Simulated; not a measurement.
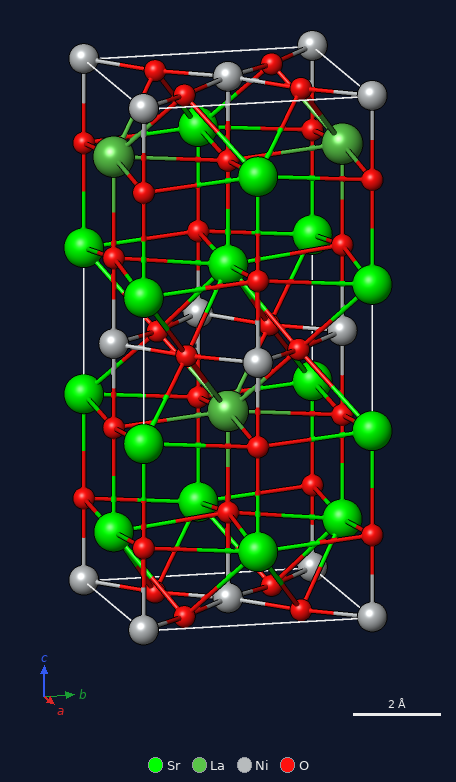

**Figure 1.** The structure (ball-and-stick view of the cell 2 times as large as that of the calculation, set on its symmetry axes, seen slightly off an axis).

Field-gradient calculation of Sr3LaNi2O8 (part 1 of 3)

- system: Sr3LaNi2O8 (14 atoms in the cell)
- method: DFT, PBE, plane-wave PAW, default files, scalar-relativistic, spin-polarised

The structure derives from a Materials Project entry. Figures and captions count atoms from 1; the log counts them from 0 in places.

### Input file
```yaml
crystal:
  lattice:
    - [5.480053, 0.0, 0.0]
    - [0.0, 2.739463, 6.195419]
    - [0.0, -2.739463, 6.195419]
  atoms:
    - { symbol: Sr, position: [0.0, 0.641369, 0.641369] }
    - { symbol: Sr, position: [0.0, 0.361004, 0.361004] }
    - { symbol: Sr, position: [0.5, 0.858163, 0.858163] }
    - { symbol: La, position: [0.5, 0.138682, 0.138682] }
    - { symbol: Ni, position: [0.5, 0.497187, 0.497187], spin: 1.5 }
    - { symbol: Ni, position: [0.0, 0.998292, 0.998292], spin: 1.5 }
    - { symbol: O, position: [0.745155, 0.248218, 0.758092] }
    - { symbol: O, position: [0.254845, 0.758092, 0.248218] }
    - { symbol: O, position: [0.254845, 0.248218, 0.758092] }
    - { symbol: O, position: [0.745155, 0.758092, 0.248218] }
    - { symbol: O, position: [0.0, 0.841426, 0.841426] }
    - { symbol: O, position: [0.5, 0.332806, 0.332806] }
    - { symbol: O, position: [0.5, 0.658465, 0.658465] }
    - { symbol: O, position: [0.0, 0.159987, 0.159987] }
magnetization:
  spin_polarized: true
kpoints:
  mp_grid: { grid: [6, 6, 6] }
scf:
  occupations: { method: fermi_dirac, width: 0.05 }
hamiltonian:
  xc: pbe
  pseudopotentials: { kind: paw }
output:
  forces: true
  stress: true
  populations: true
  efg:
    quadrupole_moments_barn: { Sr: 0.305, La: 0.206, Ni: 0.162, O: -0.02558 }
    contact_densities: true
```

Run on 1 thread of AMD EPYC (Zen 5), 128 GiB of memory available, shared host.

Launch command:
```bash
dft run input.yaml --threads 1 --pin off --max-ram 3072MiB --backend cpu --events-out ev --progress --plain --runs-dir out
```

### Output
```
La: projections on atomic orbitals take those of the free atom [Kr 4d10] 4f0 5s2 5p6 5d1 6s2, of charge +0.00 (hamiltonian.pseudopotentials.projection_atoms); the dataset's partial waves leave at most 1.9e-5 of an orbital's norm unspanned inside its sphere
Sr, La: output.efg is read without spin–orbit coupling, which moves field gradients at and beside such atoms by some per cent and up to a factor of two; PAW files take it under magnetization.noncollinear and magnetization.spin_orbit
Engine: dft, x86_64-unknown-linux-gnu
Pseudopotentials: kind: paw
Pseudopotential: Sr, paw, valence charge 10, recommended cutoff 420 eV (normal), Sr.paw
Pseudopotential: La, paw, valence charge 11, recommended cutoff 420 eV (normal), La.paw
Pseudopotential: Ni, paw, valence charge 18, recommended cutoff 420 eV (normal), Ni.paw
Pseudopotential: O, paw, valence charge 6, recommended cutoff 420 eV (normal), O.paw
Functional definition: PBE
  parameter kappa = 0.804
  parameter beta = 0.06672455060314922
  exchange = pbe_x(kappa = kappa, mu = beta*pi^2/3)
  correlation = pbe_c(beta = beta)
Crystal: 14 atoms, lattice volume = 186.016 Å³
Basis set: ecut = 420 eV, 3679 PW (Γ), exchange–correlation on 80×96×96 points (8 copies of the dense FFT grid, shifted against one another)
Bands: 78, of which v1, the nominal top of the filled ones, is band 63 counted from 1 (62 counted from 0)
Symmetry: 4 space group operations
Space group: Amm2 (ITA 38), of the structure as read, at distance tolerance 5.7e-5 Å
Magnetic group: BNS 38.187 (UNI 285), of the structure as read, at distance tolerance 5.7e-5 Å
k-points: 52 of 216 (time reversal used)
Non-local potential: Sr, projectors of the file, l = 0: 3, l = 1: 2, l = 2: 2
Non-local potential: La, projectors of the file, l = 0: 3, l = 1: 2, l = 2: 2, l = 3: 3
Non-local potential: Ni, projectors of the file, l = 0: 3, l = 1: 2, l = 2: 3, l = 3: 1
Non-local potential: O, projectors of the file, l = 0: 2, l = 1: 2, l = 2: 1
PAW form: soft (Blöchl's): semilocal exchange-correlation on the pseudo side does not see the compensation charge
PAW one-centre angular grid: Sr, 110 points (default); XC on 64 Gauss nodes
PAW one-centre angular grid: La, 590 points (default); XC on 64 Gauss nodes
PAW one-centre angular grid: Ni, 590 points (default); XC on 64 Gauss nodes
PAW one-centre angular grid: O, 110 points (default); XC on 64 Gauss nodes
Initial density: superposition of atomic densities (chi_scale 0.1, normalization cell, long waves kept (reshape's long-wave potential 0.09 eV rms))
Starting moments: Σ|m| = 3 μB on 2 of 14 sites
Initial wavefunctions: pseudopotential atomic-orbital guess
Functional: x = pbe(κ = 0.804, μ = 0.2195149727645171), c = pbe(β = 0.06672455060314922)
SCF iter   1: F=—  HF=-33113.926388 eV  |F-HF|=—  |Δ(HF+E_count)|=         —  Δρ=7.06e-2 (↑6.17e-2 ↓7.06e-2)  dr2=1.32e1  dr2_m=3.97e0  M=0.860 μB ∫|m|=1.032 μB  β_m=0.30  ethr=3.10e-3  ⟨swp⟩=8.9  Hψ=37858  notcnv=0  defer=38
Mixer restart at iter 1: flushing history
preconditioner: auto → Kerker (q_TF=auto, 2.553 Å⁻¹)  [metal: Δε(μ)=0.019 eV  Ē_g=10.855 eV  σ=0.050 eV  W_gap=0.10  n_scr=50 (ndim 8)  ℏωp=27.4 eV  f_vac=0.000  D(μ)=4.61/eV (n_scr^D=26)]
spin=Collinear: Kerker preconditioning applied to the charge; magnetization (m = ρ↑ − ρ↓) channel mixes plain (no charge-response kernel on spin).
SCF iter   2: F=—  HF=-33112.668393 eV  |F-HF|=—  |Δ(HF+E_count)|=    1.26e0  Δρ=4.53e-2 (↑4.41e-2 ↓4.53e-2)  dr2=5.05e0  dr2_m=2.11e0  M=0.823 μB ∫|m|=0.987 μB  β_m=0.56  ethr=3.10e-3  ⟨swp⟩=2.1  Hψ=13613  notcnv=0  defer=521
SCF iter   3: F=—  HF=-33112.049015 eV  |F-HF|=—  |Δ(HF+E_count)|=   6.19e-1  Δρ=2.93e-2 (↑1.17e-2 ↓2.93e-2)  dr2=1.85e0  dr2_m=2.96e-1  M=0.591 μB ∫|m|=0.707 μB  β_m=0.56  ethr=3.10e-3  ⟨swp⟩=2.3  Hψ=13601  notcnv=0  defer=521
SCF iter   4: F=—  HF=-33112.153756 eV  |F-HF|=—  |Δ(HF+E_count)|=   1.05e-1  Δρ=1.03e-2 (↑1.03e-2 ↓5.69e-3)  dr2=3.75e-1  dr2_m=1.43e-2  M=0.547 μB ∫|m|=0.640 μB  β_m=0.52  ethr=1.48e-3  ⟨swp⟩=3.0  Hψ=17134  notcnv=0  defer=537
SCF iter   5: F=—  HF=-33112.069736 eV  |F-HF|=—  |Δ(HF+E_count)|=   8.40e-2  Δρ=7.20e-3 (↑2.94e-3 ↓7.20e-3)  dr2=1.03e-1  dr2_m=1.78e-2  M=0.411 μB ∫|m|=0.489 μB  β_m=0.76  ethr=3.00e-4  ⟨swp⟩=2.7  Hψ=15646  notcnv=0  defer=537
SCF iter   6: F=—  HF=-33112.098806 eV  |F-HF|=—  |Δ(HF+E_count)|=   2.91e-2  Δρ=4.06e-3 (↑3.04e-3 ↓4.06e-3)  dr2=5.84e-2  dr2_m=7.80e-3  M=0.259 μB ∫|m|=0.303 μB  β_m=0.73  ethr=8.26e-5  ⟨swp⟩=2.1  Hψ=14584  notcnv=0  defer=538
SCF iter   7: F=—  HF=-33112.091563 eV  |F-HF|=—  |Δ(HF+E_count)|=   7.24e-3  Δρ=2.24e-3 (↑2.24e-3 ↓1.72e-3)  dr2=1.47e-2  dr2_m=2.72e-3  M=0.205 μB ∫|m|=0.234 μB  β_m=0.83  ethr=4.67e-5  ⟨swp⟩=2.0  Hψ=14213  notcnv=0  defer=538
SCF iter   8: F=—  HF=-33112.094721 eV  |F-HF|=—  |Δ(HF+E_count)|=   3.16e-3  Δρ=2.22e-3 (↑2.22e-3 ↓2.05e-3)  dr2=1.65e-2  dr2_m=2.31e-3  M=0.182 μB ∫|m|=0.206 μB  β_m=0.65  ethr=1.17e-5  ⟨swp⟩=2.0  Hψ=15695  notcnv=0  defer=539
SCF iter   9: F=—  HF=-33112.092366 eV  |F-HF|=—  |Δ(HF+E_count)|=   2.35e-3  Δρ=1.07e-3 (↑1.07e-3 ↓6.05e-4)  dr2=1.01e-3  dr2_m=1.04e-3  M=0.166 μB ∫|m|=0.186 μB  β_m=0.70  ethr=1.17e-5  ⟨swp⟩=2.0  Hψ=11302  notcnv=0  defer=539
SCF iter  10: F=—  HF=-33112.092409 eV  |F-HF|=—  |Δ(HF+E_count)|=   4.35e-5  Δρ=6.24e-4 (↑4.44e-4 ↓6.24e-4)  dr2=5.83e-4  dr2_m=3.37e-4  M=0.128 μB ∫|m|=0.142 μB  β_m=0.73  ethr=8.05e-7  ⟨swp⟩=2.0  Hψ=14041  notcnv=0  defer=535
SCF iter  11: F=—  HF=-33112.092345 eV  |F-HF|=—  |Δ(HF+E_count)|=   6.39e-5  Δρ=5.13e-4 (↑1.75e-4 ↓5.13e-4)  dr2=3.25e-4  dr2_m=1.26e-4  M=0.098 μB ∫|m|=0.107 μB  β_m=0.87  ethr=4.66e-7  ⟨swp⟩=2.0  Hψ=12788  notcnv=0  defer=535
SCF iter  12: F=—  HF=-33112.092494 eV  |F-HF|=—  |Δ(HF+E_count)|=   1.49e-4  Δρ=3.87e-4 (↑1.15e-4 ↓3.87e-4)  dr2=3.08e-4  dr2_m=5.51e-5  M=0.061 μB ∫|m|=0.067 μB  β_m=0.93  ethr=2.60e-7  ⟨swp⟩=2.0  Hψ=12812  notcnv=0  defer=530
SCF iter  13: F=—  HF=-33112.092554 eV  |F-HF|=—  |Δ(HF+E_count)|=   6.03e-5  Δρ=3.28e-4 (↑3.28e-4 ↓2.66e-4)  dr2=5.04e-4  dr2_m=4.56e-6  M=0.031 μB ∫|m|=0.033 μB  β_m=0.73  ethr=2.46e-7  ⟨swp⟩=2.0  Hψ=13832  notcnv=0  defer=530
SCF iter  14: F=—  HF=-33112.092509 eV  |F-HF|=—  |Δ(HF+E_count)|=   4.56e-5  Δρ=1.62e-4 (↑1.62e-4 ↓9.89e-5)  dr2=1.02e-4  dr2_m=2.89e-6  M=0.025 μB ∫|m|=0.027 μB  β_m=0.87  ethr=2.46e-7  ⟨swp⟩=2.1  Hψ=10347  notcnv=0  defer=516
SCF iter  15: F=—  HF=-33112.092506 eV  |F-HF|=—  |Δ(HF+E_count)|=   3.25e-6  Δρ=7.31e-5 (↑5.19e-5 ↓7.31e-5)  dr2=2.69e-5  dr2_m=2.60e-6  M=0.022 μB ∫|m|=0.023 μB  β_m=0.91  ethr=8.15e-8  ⟨swp⟩=2.0  Hψ=10817  notcnv=0  defer=516
SCF iter  16: F=—  HF=-33112.092378 eV  |F-HF|=—  |Δ(HF+E_count)|=   1.27e-4  Δρ=3.91e-5 (↑3.10e-5 ↓3.91e-5)  dr2=6.43e-6  dr2_m=6.56e-7  M=0.010 μB ∫|m|=0.011 μB  β_m=0.83  ethr=2.15e-8  ⟨swp⟩=2.0  Hψ=13477  notcnv=0  defer=516
SCF iter  17: F=—  HF=-33112.092378 eV  |F-HF|=—  |Δ(HF+E_count)|=   2.71e-8  Δρ=2.30e-5 (↑2.26e-5 ↓2.30e-5)  dr2=4.88e-6  dr2_m=4.36e-8  M=0.003 μB ∫|m|=0.003 μB  β_m=0.77  ethr=5.15e-9  ⟨swp⟩=2.0  Hψ=14179  notcnv=0  defer=516
SCF iter  18: F=—  HF=-33112.092378 eV  |F-HF|=—  |Δ(HF+E_count)|=   2.91e-7  Δρ=1.75e-5 (↑1.40e-5 ↓1.75e-5)  dr2=1.86e-6  dr2_m=1.21e-8  M=0.001 μB ∫|m|=0.001 μB  β_m=0.77  ethr=3.90e-9  ⟨swp⟩=2.0  Hψ=10762  notcnv=0  defer=516
SCF iter  19: F=—  HF=-33112.092378 eV  |F-HF|=—  |Δ(HF+E_count)|=   1.40e-7  Δρ=1.23e-5 (↑1.23e-5 ↓9.99e-6)  dr2=7.81e-7  dr2_m=6.80e-9  M=-0.001 μB ∫|m|=0.001 μB  β_m=0.67  ethr=1.49e-9  ⟨swp⟩=2.0  Hψ=14377  notcnv=0  defer=516
SCF iter  20: F=—  HF=-33112.092378 eV  |F-HF|=—  |Δ(HF+E_count)|=   7.96e-8  Δρ=5.26e-6 (↑3.70e-6 ↓5.26e-6)  dr2=1.92e-7  dr2_m=4.75e-9  M=-0.001 μB ∫|m|=0.001 μB  β_m=0.82  ethr=6.25e-10  ⟨swp⟩=2.0  Hψ=14417  notcnv=0  defer=516
SCF iter  21: F=—  HF=-33112.092378 eV  |F-HF|=—  |Δ(HF+E_count)|=   7.80e-8  Δρ=8.04e-6 (↑6.65e-6 ↓8.04e-6)  dr2=2.74e-7  dr2_m=1.37e-9  M=-0.001 μB ∫|m|=0.001 μB  β_m=0.67  ethr=1.53e-10  ⟨swp⟩=2.0  Hψ=12594  notcnv=0  defer=516
SCF iter  22: F=—  HF=-33112.092378 eV  |F-HF|=—  |Δ(HF+E_count)|=   3.30e-8  Δρ=1.92e-6 (↑1.92e-6 ↓1.62e-6)  dr2=2.05e-8  dr2_m=1.12e-9  M=-0.000 μB ∫|m|=0.000 μB  β_m=0.61  ethr=1.53e-10  ⟨swp⟩=2.0  Hψ=14325  notcnv=0  defer=516
SCF iter  23: F=-33112.092378 eV  HF=-33112.092378 eV  |F-HF|=2.73e-9  |Δ(HF+E_count)|=  2.91e-11  Δρ=5.32e-7 (↑5.15e-7 ↓5.32e-7)  dr2=4.23e-9  dr2_m=1.87e-11  M=-0.000 μB ∫|m|=0.000 μB  ethr=1.64e-11  ⟨swp⟩=11.9  Hψ=35647  notcnv=0
SCF 1 converged in 23 iterations: F = -33112.092378 eV  dr2 = 4.23e-9
  greatest PAW one-centre occupation: 1.000 electrons in one spin orbital (limit 2), on the Ni atom at site 4 (counted from 0), in its partial waves of l = 1
Starting moments: Σ|m| = 4.87 μB on 3 of 14 sites
```

The run behind this (14 atoms in its input) needed 5.3 min (wall time) on one thread of AMD EPYC 9R45 (Zen 5). The machine was shared, so the time is rough. The program was a development build.
